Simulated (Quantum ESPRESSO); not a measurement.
# Li2O (Fm-3m): zone-centre phonons, part 2 of 4

Which modes does Li2O (Fm-3m) have at the zone centre?

Quantum ESPRESSO 7.5; DFT LDA, scalar-relativistic, plane waves, GBRV ultrasoft pseudopotentials.

So far, pressure (GPa): step 2 (a probe with smearing) -6.11; step 3 (relaxing the cell and atoms) 0.00600; step 4 (ground state) -0.132.

### Step 5. Zone-centre response

At q = 0 one unit cell holds all displacements; symmetry groups them into irreducible representations that are solved one by one. The response to a field gives ε∞ and the Born charges, which polar modes need.

Contents of ph.in:

```
phonons
&inputph
   prefix = 'x'
   outdir = './tmp'
   fildyn = 'g.dyn'
   tr2_ph = 1.0d-18
   epsil = .true.
/
0.000000000000 0.000000000000 0.000000000000
```

Started as:

```
> OMP_NUM_THREADS=1 mpirun -n 4 ph.x -nk 4 -in ph.in > ph.out
```

The program printed:

```text
[banners, grids, parts of the stress and lines that vanish by symmetry left out]
[banner, memory and clock lines left out]
Program PHONON v.7.5

     ./tmp/x.save/

     IMPORTANT: XC functional enforced from input :
     Exchange-correlation= PZ
                           (   1   1   0   0   0   0   0)
     Any further DFT definition will be discarded
     Please, verify this is what you really want

     G-vector sticks info

     Check: negative core charge=   -0.000001
     Reading collected, re-writing distributed wavefunctions in ./tmp/

     Number and degeneracy of irreps per q-point
       N         xq(1)         xq(2)         xq(3)   N irreps
       1   0.000000000   0.000000000   0.000000000       3
        3   3   3

     Calculation of q =    0.0000000   0.0000000   0.0000000

     phonons

     bravais-lattice index     =            2
     lattice parameter (alat)  =       8.5030  a.u.
     unit-cell volume          =     153.6935 (a.u.)^3
     number of atoms/cell      =            3
     number of atomic types    =            2
     kinetic-energy cut-off    =      55.0000  Ry
     charge density cut-off    =     440.0000  Ry
     convergence threshold     =      1.0E-18
     beta                      =       0.7000
     number of iterations used =            4
     Exchange-correlation= PZ
                           (   1   1   0   0   0   0   0)

     celldm(1)=    8.50299  celldm(2)=    0.00000  celldm(3)=    0.00000
     celldm(4)=    0.00000  celldm(5)=    0.00000  celldm(6)=    0.00000

     crystal axes: (cart. coord. in units of alat)
               a(1) = ( -0.5000  0.0000  0.5000 )
               a(2) = (  0.0000  0.5000  0.5000 )
               a(3) = ( -0.5000  0.5000  0.0000 )

     reciprocal axes: (cart. coord. in units 2 pi/alat)
               b(1) = ( -1.0000 -1.0000  1.0000 )
               b(2) = (  1.0000  1.0000  1.0000 )
               b(3) = ( -1.0000  1.0000 -1.0000 )

     Atoms inside the unit cell:

     Cartesian axes

     site n.  atom      mass           positions (alat units)
        1  Li      6.9400   tau(    1) = (   -0.75000    0.75000    0.75000  )
        2  Li      6.9400   tau(    2) = (   -0.25000    0.25000    0.25000  )
        3  O      15.9990   tau(    3) = (    0.00000    0.00000    0.00000  )

     Computing dynamical matrix for
                    q = (   0.0000000   0.0000000   0.0000000 )

     49 Sym.Ops. (with q -> -q+G )

     G cutoff =  805.8172  (  23973 G-vectors)     FFT grid: ( 45, 45, 45)
     G cutoff =  402.9086  (   8393 G-vectors)  smooth grid: ( 30, 30, 30)
     number of k points=    29
                       cart. coord. in units 2pi/alat
        k(    1) = (   0.0000000   0.0000000   0.0000000), wk =   0.0039062
        k(    2) = (  -0.1250000   0.1250000  -0.1250000), wk =   0.0312500
        k(    3) = (  -0.2500000   0.2500000  -0.2500000), wk =   0.0312500
        [... further k-points left out ...]

     PseudoPot. # 1 for Li read from file:
     ./pseudo/Li.upf
     Pseudo is Ultrasoft, Zval =  3.0
     Using radial grid of  751 points,  5 beta functions with:
                l(1) =   0
                l(2) =   0
                l(3) =   0
                l(4) =   1
                l(5) =   1
     Q(r) pseudized with 10 coefficients,  rinner =    1.150   1.150   1.150

     PseudoPot. # 2 for O  read from file:
     ./pseudo/O.upf
     Pseudo is Ultrasoft + core correction, Zval =  6.0
     Using radial grid of  737 points,  5 beta functions with:
                l(1) =   0
                l(2) =   0
                l(3) =   1
                l(4) =   1
                l(5) =   2
     Q(r) pseudized with  8 coefficients,  rinner =    0.900   0.900   0.900
                                                       0.900   0.900

     Mode symmetry, O_h (m-3m)  point group:

     Electric field:
     Dielectric constant
     Born effective charges as d Force / d E

     Atomic displacements:
     There are    3 irreducible representations

     Representation     1      3 modes -  To be done

     Representation     2      3 modes -  To be done

     Representation     3      3 modes -  To be done

     Alpha used in Ewald sum =   2.8000

     Electric Fields Calculation

      iter #   1   av.it.:   6.5
      thresh= 1.000E-02 alpha_mix =  0.700 |ddv_scf|^2 =  7.840E-09

      iter #   2   av.it.:  12.3
      thresh= 8.854E-06 alpha_mix =  0.700 |ddv_scf|^2 =  7.097E-11

      iter #   3   av.it.:  12.2
      thresh= 8.424E-07 alpha_mix =  0.700 |ddv_scf|^2 =  4.438E-12

      iter #   4   av.it.:  12.5
      thresh= 2.107E-07 alpha_mix =  0.700 |ddv_scf|^2 =  5.426E-14

      iter #   5   av.it.:  12.3
      thresh= 2.329E-08 alpha_mix =  0.700 |ddv_scf|^2 =  2.492E-17

      iter #   6   av.it.:  12.6
      thresh= 4.992E-10 alpha_mix =  0.700 |ddv_scf|^2 =  2.598E-19

     End of electric fields calculation

          Dielectric constant in cartesian axis

          (       2.909703384       0.000000000       0.000000000 )
          (       0.000000000       2.909703384       0.000000000 )
          (       0.000000000      -0.000000000       2.909703384 )

          Effective charges (d Force / dE) in cartesian axis without acoustic sum rule applied (asr)

           atom    1  Li    Mean Z*:        0.88733
      Ex  (        0.88733        0.00000        0.00000 )
      Ey  (        0.00000        0.88733       -0.00000 )
      Ez  (        0.00000       -0.00000        0.88733 )
           atom    2  Li    Mean Z*:        0.88733
      Ex  (        0.88733        0.00000        0.00000 )
      Ey  (        0.00000        0.88733       -0.00000 )
      Ez  (        0.00000       -0.00000        0.88733 )
           atom    3  O     Mean Z*:       -1.77552
      Ex  (       -1.77552        0.00000       -0.00000 )
      Ey  (        0.00000       -1.77552       -0.00000 )
      Ez  (        0.00000        0.00000       -1.77552 )

          Effective charges Sum: Mean:       -0.00086
             -0.00086        0.00000        0.00000
              0.00000       -0.00086       -0.00000
              0.00000       -0.00000       -0.00086

          Effective charges (d Force / dE) in cartesian axis with asr applied:
           atom    1  Li    Mean Z*:        0.88762
      E*x (        0.88762       -0.00000        0.00000 )
      E*y (       -0.00000        0.88762        0.00000 )
      E*z (        0.00000       -0.00000        0.88762 )
           atom    2  Li    Mean Z*:        0.88762
      E*x (        0.88762       -0.00000        0.00000 )
      E*y (       -0.00000        0.88762        0.00000 )
      E*z (       -0.00000       -0.00000        0.88762 )
           atom    3  O     Mean Z*:       -1.77524
      E*x (       -1.77524        0.00000       -0.00000 )
      E*y (        0.00000       -1.77524       -0.00000 )
      E*z (       -0.00000        0.00000       -1.77524 )

     Representation #   1 modes #   1   2   3

     Self-consistent Calculation

      iter #   1   av.it.:   6.6
      thresh= 1.000E-02 alpha_mix =  0.700 |ddv_scf|^2 =  1.033E-07

      iter #   2   av.it.:  12.3
      thresh= 3.215E-05 alpha_mix =  0.700 |ddv_scf|^2 =  3.073E-09

      iter #   3   av.it.:  12.7
      thresh= 5.543E-06 alpha_mix =  0.700 |ddv_scf|^2 =  7.870E-12

      iter #   4   av.it.:  12.7
      thresh= 2.805E-07 alpha_mix =  0.700 |ddv_scf|^2 =  1.390E-14

      iter #   5   av.it.:  12.4
      thresh= 1.179E-08 alpha_mix =  0.700 |ddv_scf|^2 =  1.877E-16

      iter #   6   av.it.:  12.5
      thresh= 1.370E-09 alpha_mix =  0.700 |ddv_scf|^2 =  2.212E-18

      iter #   7   av.it.:  13.1
      thresh= 1.487E-10 alpha_mix =  0.700 |ddv_scf|^2 =  8.885E-22

     End of self-consistent calculation

     Convergence has been achieved

     Representation #   2 modes #   4   5   6

     Self-consistent Calculation

      iter #   1   av.it.:   7.2
      thresh= 1.000E-02 alpha_mix =  0.700 |ddv_scf|^2 =  5.426E-07

[...]
End of self-consistent calculation

     Convergence has been achieved

     Representation #   3 modes #   7   8   9

     Self-consistent Calculation

      iter #   1   av.it.:   6.2
      thresh= 1.000E-02 alpha_mix =  0.700 |ddv_scf|^2 =  6.024E-08

      iter #   2   av.it.:  12.5
      thresh= 2.454E-05 alpha_mix =  0.700 |ddv_scf|^2 =  2.544E-09

      iter #   3   av.it.:  12.9
      thresh= 5.043E-06 alpha_mix =  0.700 |ddv_scf|^2 =  7.252E-12

      iter #   4   av.it.:  13.1
      thresh= 2.693E-07 alpha_mix =  0.700 |ddv_scf|^2 =  1.386E-13

      iter #   5   av.it.:  12.8
      thresh= 3.723E-08 alpha_mix =  0.700 |ddv_scf|^2 =  4.922E-16

      iter #   6   av.it.:  13.2
      thresh= 2.219E-09 alpha_mix =  0.700 |ddv_scf|^2 =  2.224E-18

      iter #   7   av.it.:  13.0
      thresh= 1.491E-10 alpha_mix =  0.700 |ddv_scf|^2 =  1.111E-19

     End of self-consistent calculation

     Convergence has been achieved

     Number of q in the star =    1
     List of q in the star:
          1   0.000000000   0.000000000   0.000000000

          Dielectric constant in cartesian axis

          (       2.909703384       0.000000000       0.000000000 )
          (       0.000000000       2.909703384       0.000000000 )
          (       0.000000000      -0.000000000       2.909703384 )

          Effective charges (d Force / dE) in cartesian axis without acoustic sum rule applied (asr)

           atom    1  Li    Mean Z*:        0.88733
      Ex  (        0.88733        0.00000        0.00000 )
      Ey  (        0.00000        0.88733       -0.00000 )
      Ez  (        0.00000       -0.00000        0.88733 )
           atom    2  Li    Mean Z*:        0.88733
      Ex  (        0.88733        0.00000        0.00000 )
      Ey  (        0.00000        0.88733       -0.00000 )
      Ez  (        0.00000       -0.00000        0.88733 )
           atom    3  O     Mean Z*:       -1.77552
      Ex  (       -1.77552        0.00000       -0.00000 )
      Ey  (        0.00000       -1.77552       -0.00000 )
      Ez  (        0.00000        0.00000       -1.77552 )

          Effective charges Sum: Mean:       -0.00086
             -0.00086        0.00000        0.00000
              0.00000       -0.00086       -0.00000
              0.00000       -0.00000       -0.00086

          Effective charges (d Force / dE) in cartesian axis with asr applied:
           atom    1  Li    Mean Z*:        0.88762
      E*x (        0.88762       -0.00000        0.00000 )
      E*y (       -0.00000        0.88762        0.00000 )
      E*z (        0.00000       -0.00000        0.88762 )
           atom    2  Li    Mean Z*:        0.88762
      E*x (        0.88762       -0.00000        0.00000 )
      E*y (       -0.00000        0.88762        0.00000 )
      E*z (       -0.00000       -0.00000        0.88762 )
           atom    3  O     Mean Z*:       -1.77524
      E*x (       -1.77524        0.00000       -0.00000 )
      E*y (        0.00000       -1.77524       -0.00000 )
      E*z (       -0.00000        0.00000       -1.77524 )

     Diagonalizing the dynamical matrix

     q = (    0.000000000   0.000000000   0.000000000 )

 **************************************************************************
     freq (    1) =      -0.535613 [THz] =     -17.866136 [cm-1]
     freq (    2) =      -0.535613 [THz] =     -17.866136 [cm-1]
     freq (    3) =      -0.535613 [THz] =     -17.866136 [cm-1]
     freq (    4) =      14.383464 [THz] =     479.780712 [cm-1]
     freq (    5) =      14.383464 [THz] =     479.780712 [cm-1]
     freq (    6) =      14.383464 [THz] =     479.780712 [cm-1]
     freq (    7) =      16.813554 [THz] =     560.839791 [cm-1]
     freq (    8) =      16.813554 [THz] =     560.839791 [cm-1]
     freq (    9) =      16.813554 [THz] =     560.839791 [cm-1]
 **************************************************************************

     Mode symmetry, O_h (m-3m)  point group:

     freq (   1-   3) =        -17.9  [cm-1]   --> T_1u G_15  G_4- I
     freq (   4-   6) =        479.8  [cm-1]   --> T_1u G_15  G_4- I
     freq (   7-   9) =        560.8  [cm-1]   --> T_2g G_25' G_5+ R
```

Elapsed: 38 s, on 4 MPI ranks of Intel Xeon at 2.60GHz (Ice Lake), shared host; 2.5 min of CPU time.

Read from the output:

```yaml
miss_of_the_charge_sum_rule: 8.60e-4 e
largest_acoustic_frequency_at_the_zone_centre_before_the_sum_rule: -17.87 cm⁻¹
highest_optical_zone_centre_mode_no_lo_to_term: 560.8 cm⁻¹
lowest_optical_zone_centre_mode: 479.8 cm⁻¹
mean_high_frequency_dielectric_constant: 2.910
largest_born_charge_in_size_third_of_the_trace: 1.776 e
```

Born charge (rows field, columns displacement), before the sum rule (e), principal values of the symmetric part by kind of site:

```
atom  atoms with these values    low  middle   high   mean
 Li1                        2   0.89    0.89   0.89   0.89
  O3                        1  -1.78   -1.78  -1.78  -1.78
```

In full for Li1:

```
0.89 0.00 0.00
0.00 0.89 0.00
0.00 0.00 0.89
```

High-frequency dielectric tensor:

```
2.91 0.00 0.00
0.00 2.91 0.00
0.00 0.00 2.91
```

The acoustic modes at Γ come out as far as 17.9 cm⁻¹ from zero, where they should vanish, a sizeable error of basis and grid; the Born charges miss their sum rule by 8.6e-4 e, which is good.

### Step 6. Zone-centre analysis

A rigid shift of the crystal must cost nothing, but grids and finite bases break this; the acoustic sum rule is imposed before the matrix is diagonalised again. With Born charges the intensities follow, and the static dielectric tensor.

Contents of dynmat.in:

```
&input
   fildyn = 'g.dyn'
   asr = 'simple'
   fileig = 'dynmat.eig'
   lperm = .true.
/
```

Started as:

```
> dynmat.x -in dynmat.in > dynmat.out
```

The program printed:

```text
[banner, memory and clock lines left out]
Program DYNMAT v.7.5

     Reading Dynamical Matrix from file g.dyn
     ...Force constants read
     ...epsilon and Z* read
     A direction for q was not specified:TO-LO splitting will be absent

     Polarizability (A^3 units)
     multiply by 0.611035 for Clausius-Mossotti correction
         3.461106    0.000000    0.000000
         0.000000    3.461106   -0.000000
         0.000000    0.000000    3.461106

     IR activities are in (D/A)^2/amu units

# mode   [cm-1]    [THz]      IR
    1     -0.00   -0.0000    0.0000
    2     -0.00   -0.0000    0.0000
    3      0.00    0.0000    0.0000
    4    480.14   14.3942    9.7828
    5    480.14   14.3942    9.7828
    6    480.14   14.3942    9.7828
    7    561.30   16.8274    0.0000
    8    561.30   16.8274    0.0000
    9    561.30   16.8274    0.0000

Electronic dielectric permittivity tensor (relative, adimensional)
         2.909703    0.000000    0.000000
         0.000000    2.909703   -0.000000
         0.000000    0.000000    2.909703

 ... with zone-center polar mode contributions
         6.883656    0.000000   -0.000000
         0.000000    6.883656   -0.000000
        -0.000000   -0.000000    6.883656

[end of the log left out, with the tail of the file of modes that dynmat.x writes under the same name]
```

Wall time 0.61 s (1 thread).

This step gave:

```
highest optical zone-centre mode (no LO-TO term) : 561.3 cm⁻¹
lowest optical zone-centre mode                  : 480.1 cm⁻¹
mean static dielectric constant                  : 6.884
```

Unit eigenvectors of the mass-weighted matrix after the sum rule; no LO-TO term. The modes at Γ (shares of kinetic energy by element, %):

```
mode  frequency (cm⁻¹)  symmetry  Li %  O %
   1               0.0  acoustic    46   54
   2               0.0  acoustic    46   54
   3               0.0  acoustic    46   54
   4             480.1       T1u    54   46
   5             480.1       T1u    54   46
   6             480.1       T1u    54   46
   7             561.3       T2g   100    0
   8             561.3       T2g   100    0
   9             561.3       T2g   100    0
```

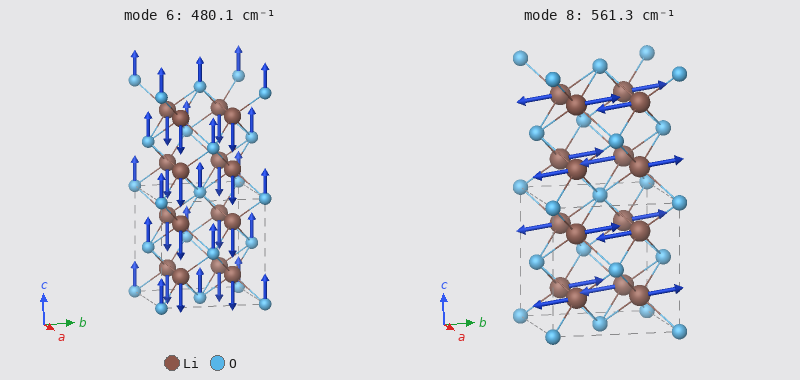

Displacement patterns of modes 6 and 8 at Γ; arrows are exaggerated. 1×1×2 conventional cells are drawn. Some periodic images of atoms are drawn too.

Degenerate modes summed, no LO-TO term. Lines of the infrared spectrum (strongest = 100):

```
position (cm⁻¹)  lines merged  label  IR intensity, relative
            480             3    T1u                     100
            561             3    T2g                     0.0
```

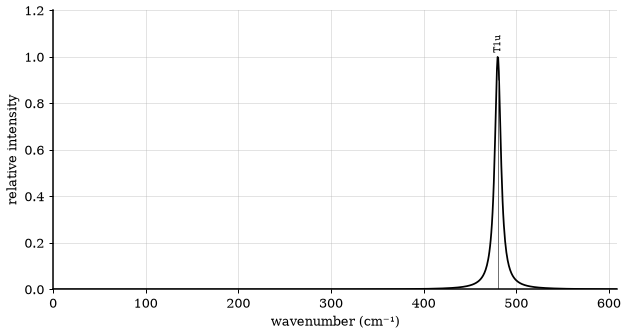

The infrared spectrum, broadened with Lorentzians of width 8 cm⁻¹; bars mark the lines.

Static dielectric tensor (ions relaxed, fixed cell):

```
6.88 0.00 0.00
0.00 6.88 0.00
0.00 0.00 6.88
```

The rule also moves an optical mode by 0.5 cm⁻¹.

### Step 7. Modes along a direction of q (1 0 0)

A longitudinal polar mode sets up a macroscopic field that stiffens it; the term hangs on the direction from which q goes to zero.

Contents of dynmat.in:

```
&input
   fildyn = 'g.dyn'
   asr = 'simple'
   fileig = 'dynmat.eig'
   q(1) = 1.0
   q(2) = 0.0
   q(3) = 0.0
/
```

Started as:

```
> dynmat.x -in dynmat.in > dynmat.out
```

The program printed:

```text
[banner, memory and clock lines left out]
Program DYNMAT v.7.5

     Reading Dynamical Matrix from file g.dyn
     ...Force constants read
     ...epsilon and Z* read

     Polarizability (A^3 units)
     multiply by 0.611035 for Clausius-Mossotti correction
         3.461106    0.000000    0.000000
         0.000000    3.461106   -0.000000
         0.000000    0.000000    3.461106

     IR activities are in (D/A)^2/amu units

# mode   [cm-1]    [THz]      IR
    1     -0.00   -0.0000    0.0000
    2     -0.00   -0.0000    0.0000
    3     -0.00   -0.0000    0.0000
    4    480.14   14.3942    9.7828
    5    480.14   14.3942    9.7828
    6    561.30   16.8274    0.0000
    7    561.30   16.8274    0.0000
    8    561.30   16.8274    0.0000
    9    738.51   22.1398    9.7828

[end of the log left out, with the tail of the file of modes that dynmat.x writes under the same name]
```

Run time: 0.6 s. Hardware: 1 thread.

This step gave:

- highest mode moved by the LO-TO term: 738.5 cm⁻¹

Zone-centre frequencies as printed; negative means imaginary. Modes:

```
mode  frequency (cm⁻¹)
   1                 0
   2                 0
   3                 0
   4             480.1
   5             480.1
   6             561.3
   7             561.3
   8             561.3
   9             738.5
```

The field moves one mode, from 480 to 738 cm⁻¹; the others stay.

### Step 8. Ground state, volume × 0.94

Bonds stiffen under compression, so frequencies follow the volume; the atoms are not relaxed anew.

Contents of scf.in:

```
&control
   calculation = 'scf'
   prefix = 'x'
   outdir = './tmp'
   pseudo_dir = './pseudo'
   tprnfor = .true.
   tstress = .true.
/
&system
   ibrav = 2
   celldm(1) = 8.32941355
   nat = 3
   ntyp = 2
   ecutwfc = 55.0
   ecutrho = 440.0
   occupations = 'fixed'
   nbnd = 8
/
&electrons
   conv_thr = 1.0d-12
   mixing_beta = 0.7
   electron_maxstep = 100
/
ATOMIC_SPECIES
 Li      6.9400  Li.upf
 O      15.9990  O.upf
ATOMIC_POSITIONS crystal
 Li     0.750000000   0.750000000   0.750000000
 Li     0.250000000   0.250000000   0.250000000
 O      0.000000000   0.000000000   0.000000000
K_POINTS automatic
 8 8 8 0 0 0
```

Started as:

```
> OMP_NUM_THREADS=1 mpirun -n 4 pw.x -nk 4 -in scf.in > scf.out
```

The program printed:

```text
[banners, grids, parts of the stress and lines that vanish by symmetry left out]
[banner, memory and clock lines left out]
Program PWSCF v.7.5

[...]
kinetic-energy cutoff     =      55.0000  Ry
     charge density cutoff     =     440.0000  Ry
     scf convergence threshold =      1.0E-12
[...]
Exchange-correlation= SLA  PZ   NOGX NOGC
                           (   1   1   0   0   0   0   0)
[...]
48 Sym. Ops., with inversion, found
[...]
number of k points=    29
[...]
End of self-consistent calculation
[...]
highest occupied, lowest unoccupied level (ev):     3.4334    8.4984
!    total energy              =     -61.16357691 Ry
[...]
convergence has been achieved in  12 iterations
[...]
atom    1 type  1   force =    -0.00000000    0.00000000    0.00000000
     atom    2 type  1   force =     0.00000000   -0.00000000   -0.00000000
     atom    3 type  2   force =     0.00000000   -0.00000000    0.00000000
     Total force =     0.000000     Total SCF correction =     0.000000
[...]
total   stress  (Ry/bohr**3)                   (kbar)     P=       64.36
[...]
XML data file, charge density, pseudopotentials, collected wavefunctions
```

Elapsed: 3 s, on 4 MPI ranks; 11 s of CPU time.

Numbers from this step:

```
volume per atom   : 7.136 Å³
pressure          : 6.436 GPa
gap on the k-mesh : 5.065 eV
```

(Continued in part 3 of 4.)

[Host names and launcher messages were left out of these logs when they were recorded.]

[Logs are printed without paths, hosts, clocks, repeated set-up lines and the standing remarks that a program may print on its own settings, such as how far it seeks lower states.]

[Hosts, paths, dates, database ids (printed as entryN), source tags and the programs' standing remarks are cut or masked in the printed files.]
